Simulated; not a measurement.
**Collinear magnetic orders of MnGe**

Does MnGe prefer parallel or opposed moments?

Main program and level: unnamed code; PBEsol; plane-wave spin-polarised DFT, collinear, default PAW files, self-consistent single point.

**Measured values to reproduce.**

For MnGe, B20 cubic (same polycrystalline sample, earlier work, 10 K), “Magnetic ground state and spin fluctuations in MnGe chiral magnet as studied by Muon Spin Rotation” (2016, arxiv:1602.01756) quotes earlier work: moment (ordered moment per Mn in the helical state) 1.83 μB [Ordered moment of the long-period helix at 10 K, from earlier neutron data; the …].

Report form: the programs' logs are mostly left out.

In doubt: warnings of the run leave room for a lower electronic state (step 3), so energies may not be the lowest and differences between runs may mislead.

**1. Set-up**

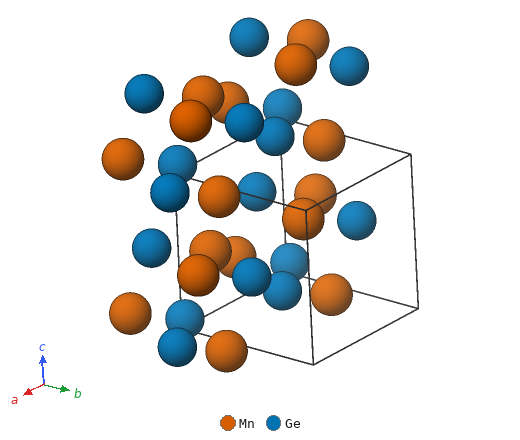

The starting structure, seen from a free direction (manganese orange, germanium blue). 2×1×2 cells are drawn.

**2. Run 1 (ferro ++++)**

A self-consistent run from these starting moments shows which magnetic state they lead to.

All moments start parallel, the simplest order.

input.yaml reads:

```yaml
crystal:
  lattice:
    - [4.72500306, 0.0, 0.0]
    - [0.0, 4.72500306, 0.0]
    - [0.0, 0.0, 4.72500306]
  atoms:
    - { symbol: Mn, position: [0.63711182, 0.13711182, 0.36288818], spin: 3.5 }
    - { symbol: Mn, position: [0.13711182, 0.36288818, 0.63711182], spin: 3.5 }
    - { symbol: Mn, position: [0.36288818, 0.63711182, 0.13711182], spin: 3.5 }
    - { symbol: Mn, position: [0.86288818, 0.86288818, 0.86288818], spin: 3.5 }
    - { symbol: Ge, position: [0.34236337, 0.84236337, 0.65763663] }
    - { symbol: Ge, position: [0.84236337, 0.65763663, 0.34236337] }
    - { symbol: Ge, position: [0.65763663, 0.34236337, 0.84236337] }
    - { symbol: Ge, position: [0.15763663, 0.15763663, 0.15763663] }
magnetization:
  spin_polarized: true
kpoints:
  mp_grid: { grid: [8, 8, 8] }
hamiltonian:
  xc: pbesol
scf:
  occupations: { method: fermi_dirac, width: 0.15 }
checkpoint:
  write: ground.run
  compress: false
  write_wavefunctions: false
  write_every: 100000
```

Command:

```sh
dft run input.yaml --threads 4 --pin off --max-ram 8192MiB --backend cpu --events-out ev --progress --plain --runs-dir out
```

It took 29 s on 4 threads of Arm Neoverse V2, shared host; peak memory 0.82 GiB.

Site moment by atom:

```
atom  site moment (μB)
 Mn1              1.82
 Mn2              1.82
 Mn3              1.82
 Mn4              1.82
 Ge5             -0.08
 Ge6             -0.08
 Ge7             -0.08
 Ge8             -0.08
```

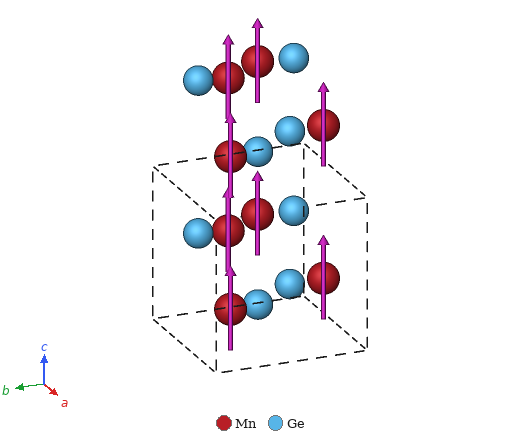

Site moment as arrows, the longest 1.82 μB. Up and down stand for the sign. Arrows give size and sign along the axis of quantisation, drawn up and down the page. 1×1×2 cells are drawn.

The run ends ferromagnetic, with moments up to 1.82 μB.

**3. Run 2 (antiferro ++−−)**

Now an order with opposed moments, at the same cutoff and smearing.

input.yaml, the sections that differ from step 2:

```yaml
crystal:
  lattice:
    - [4.72500306, 0.0, 0.0]
    - [0.0, 4.72500306, 0.0]
    - [0.0, 0.0, 4.72500306]
  atoms:
    - { symbol: Mn, position: [0.63711182, 0.13711182, 0.36288818], spin: 3.5 }
    - { symbol: Mn, position: [0.13711182, 0.36288818, 0.63711182], spin: 3.5 }
    - { symbol: Mn, position: [0.36288818, 0.63711182, 0.13711182], spin: -3.5 }
    - { symbol: Mn, position: [0.86288818, 0.86288818, 0.86288818], spin: -3.5 }
    - { symbol: Ge, position: [0.34236337, 0.84236337, 0.65763663] }
    - { symbol: Ge, position: [0.84236337, 0.65763663, 0.34236337] }
    - { symbol: Ge, position: [0.65763663, 0.34236337, 0.84236337] }
    - { symbol: Ge, position: [0.15763663, 0.15763663, 0.15763663] }
# magnetization, kpoints, hamiltonian, scf, checkpoint: as in step 2
```

It took 2.8 min on 4 threads; peak memory 2 GiB.

Site moment by atom:

```
atom  site moment (μB)
 Mn1              1.44
 Mn2              1.44
 Mn3             -1.44
 Mn4             -1.44
 Ge5              0.00
 Ge6              0.00
 Ge7              0.00
 Ge8              0.00
```

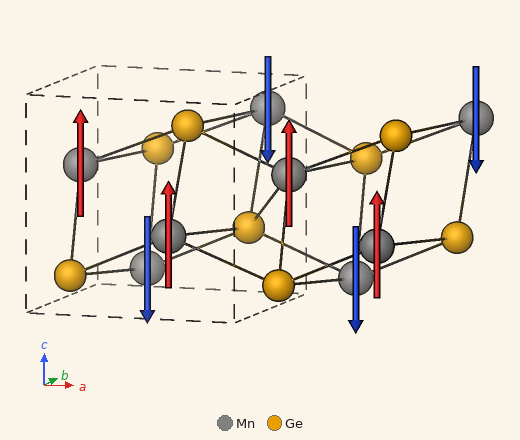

Site moment as arrows, the longest 1.44 μB. Up and down stand for the sign. Arrows give size and sign along the axis of quantisation, drawn up and down the page. The two directions have two colours. 2×1×1 cells are drawn.

The run ends antiferromagnetic, with moments up to 1.44 μB, 32.7 meV an atom above the first run in free energy.

**4. Run 3 (antiferro q=(0,1/2,1/2) +−+−+−+−)**

Wavevectors q are in fractions of the reciprocal vectors of the first cell as typed.

The cell is doubled to 16 atoms to hold this order.

input.yaml reads:

```yaml
crystal:
  lattice:
    - [4.72500306, 0.0, 0.0]
    - [0.0, 9.45000612, 0.0]
    - [0.0, 4.72500306, 4.72500306]
  atoms:
    - { symbol: Mn, position: [0.63711182, 0.88711182, 0.36288818], spin: 3.5 }
    - { symbol: Mn, position: [0.63711182, 0.38711182, 0.36288818], spin: -3.5 }
    - { symbol: Mn, position: [0.13711182, 0.86288818, 0.63711182], spin: 3.5 }
    - { symbol: Mn, position: [0.13711182, 0.36288818, 0.63711182], spin: -3.5 }
    - { symbol: Mn, position: [0.36288818, 0.25, 0.13711182], spin: 3.5 }
    - { symbol: Mn, position: [0.36288818, 0.75, 0.13711182], spin: -3.5 }
    - { symbol: Mn, position: [0.86288818, 0.0, 0.86288818], spin: 3.5 }
    - { symbol: Mn, position: [0.86288818, 0.5, 0.86288818], spin: -3.5 }
    - { symbol: Ge, position: [0.34236337, 0.09236337, 0.65763663] }
    - { symbol: Ge, position: [0.34236337, 0.59236337, 0.65763663] }
    - { symbol: Ge, position: [0.84236337, 0.15763663, 0.34236337] }
    - { symbol: Ge, position: [0.84236337, 0.65763663, 0.34236337] }
    - { symbol: Ge, position: [0.65763663, 0.75, 0.84236337] }
    - { symbol: Ge, position: [0.65763663, 0.25, 0.84236337] }
    - { symbol: Ge, position: [0.15763663, 0.0, 0.15763663] }
    - { symbol: Ge, position: [0.15763663, 0.5, 0.15763663] }
magnetization:
  spin_polarized: true
kpoints:
  mp_grid: { grid: [8, 4, 8] }
hamiltonian:
  xc: pbesol
scf:
  occupations: { method: fermi_dirac, width: 0.15 }
checkpoint:
  write: ground.run
  compress: false
  write_wavefunctions: false
  write_every: 100000
```

Run time: 5 min. Hardware: 4 threads; peak memory 4.6 GiB.

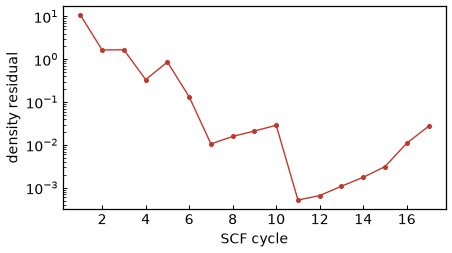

Residual by cycle in this run.

The run was cut off at its time limit.

After 17 cycles the residual stands at 0.027.

**5. Order 4, typed as antiferro q=(0,1/2,1/2) +−−++−+−**

The cell is doubled to 16 atoms to hold this order.

input.yaml: that of step 4 with these lines changed.

```diff
@@ -8,4 +8,4 @@
     - { symbol: Mn, position: [0.63711182, 0.38711182, 0.36288818], spin: -3.5 }
-    - { symbol: Mn, position: [0.13711182, 0.86288818, 0.63711182], spin: 3.5 }
-    - { symbol: Mn, position: [0.13711182, 0.36288818, 0.63711182], spin: -3.5 }
+    - { symbol: Mn, position: [0.13711182, 0.86288818, 0.63711182], spin: -3.5 }
+    - { symbol: Mn, position: [0.13711182, 0.36288818, 0.63711182], spin: 3.5 }
     - { symbol: Mn, position: [0.36288818, 0.25, 0.13711182], spin: 3.5 }
```

It took 5 min on 4 threads; peak memory 5.6 GiB.

The run was cut off at the time limit after its SCF loop had closed; no result of it is taken.

The program's message: “Error: SIGTERM received: cancelled ahead of the end of the searches for a lower state and the checks behind the self-consistent cycle: the result that stood is reported, with what was made of it, and …”

**6. Energies of the orders**

Lowest of the starts tried; no proof of the ground state. Ranking, by row:

```
   typed order        final state  order kept  energy over the lowest (meV an atom)  energy (meV a magnetic atom)  largest moment (μB)  net moment (μB a cell)  atoms
    ferro ++++      ferromagnetic         yes                                     0                             0                1.823                   6.993      8
antiferro ++--  antiferromagnetic         yes                                 32.73                         65.46                1.443                       0      8
```

**7. Results**

| Quantity | Value |
| --- | --- |
| lowest state found | ferromagnetic (typed ferro ++++) |
| largest site moment in that state | 1.82 μB |
| net moment a cell in that state | 6.99 μB |
| next state | antiferromagnetic, 65.5 meV a magnetic atom higher |

What this shows: Of the runs that finished, the ferromagnetic state from the start «ferro ++++» lies lowest, with moments up to 1.82 μB, 65 meV a magnetic atom below the next, an antiferromagnetic state. A coupling run on the lowest state with moments reads a negative rotation (-0.93 meV a cell at q = (0.00, 0.00, 0.12) of its cell, a point of a coarse mesh), so another order, collinear or not, may lie lower; for orders in the ranking the self-consistent energies outweigh this reading. Not in the ranking, since the run did not finish: «antiferro q=(0,1/2,1/2) +−+−+−+−» and «antiferro q=(0,1/2,1/2) +−−++−+−». These are free energies at a smearing of 0.15 eV; extrapolated to zero width the step to the next state is 87.8 meV a magnetic atom.

To bear in mind: Only free energies at a smearing of 0.15 eV are compared; with states at the Fermi level the differences shift at zero width. Only 2 distinct end states were reached, which is no proof of the ground state: further patterns and wavevectors are not in the ranking. Computed site moments are spin alone, inside a sphere; measured ones hold the orbital part as well. The cell is a computed entry of a database, at its computed volume; whether it is the phase that this substance takes at low temperature was not checked, so the results belong to this structure alone.

Calculation against experiment:

| quantity | measured | PBEsol |
| --- | --- | --- |
| moment (Mn) (μB) | 1.83 | 1.82 (-0.4 %) |

Measured values from arxiv:1602.01756 (2016).

**Verdict.** The moment is off by -0.4 %. No cell relaxation is part of this session.

[Logs and program files are shortened in this print: banners, set-up blocks, solver, clock and traceback lines can be left out without a mark of their own.]

[Logs are printed without paths, hosts, clocks, repeated set-up lines and the standing remarks that a program may print on its own settings, such as how far it seeks lower states.]

[Hosts, paths, dates, database ids (printed as entryN), source tags and the programs' standing remarks are cut or masked in the printed files.]

[Where a cell is said to come from a database of computed structures, the database is the Materials Project.]
